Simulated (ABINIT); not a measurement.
# RbCl: infrared lines

RbCl, cubic, space group Pm3̄m (No. 221), a = 3.785 Å. Zone-centre modes computed with LDA in ABINIT (a plane-wave cutoff of 653 eV and 6 × 6 × 6 k-points), at the computed lattice constants. Each line is drawn with a width of 4 cm⁻¹, chosen for the plot; the lines are those of transverse modes, and the longitudinal ones of polar modes lie higher.

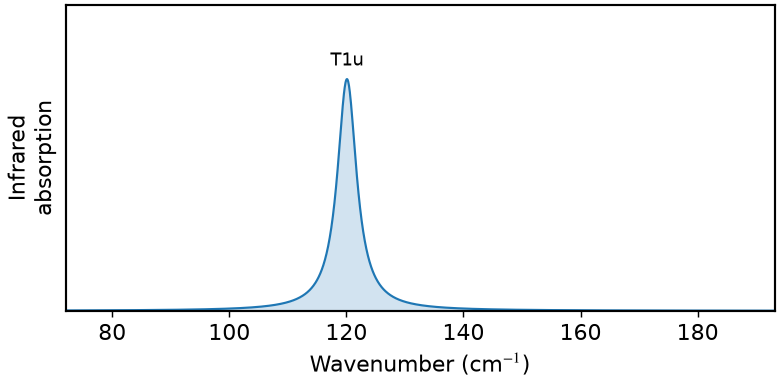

With two atoms in the primitive cell there are 3 optical modes. The two transverse ones lie at 120.1 cm⁻¹; the longitudinal one is lifted by its electric field. The vibrations raise the dielectric constant from 2.90 (electrons alone) to 6.72. By the Lyddane–Sachs–Teller relation the longitudinal partner of the single infrared mode then lies at 183 cm⁻¹.

This is not the usual form of RbCl, which has the space group Fm3̄m.

Wall times in the study that this comes from, which may hold more runs than are used here (ABINIT, LDA, RbCl, 2 atoms, k-mesh 6×6×6, cutoff 24 Ha), on shared hosts:

| run | hardware | wall time |
| --- | --- | --- |
| single point | 2 MPI ranks of Arm Neoverse N1 | 6.4 s |
| zone-centre linear response | 2 MPI ranks of Arm Neoverse N1 | 3 min |
| zone-centre analysis | 1 thread of Arm Neoverse N1 | 0.54 s |

Each time is that of one step. Some steps read the files of earlier runs, which need not all be listed here.
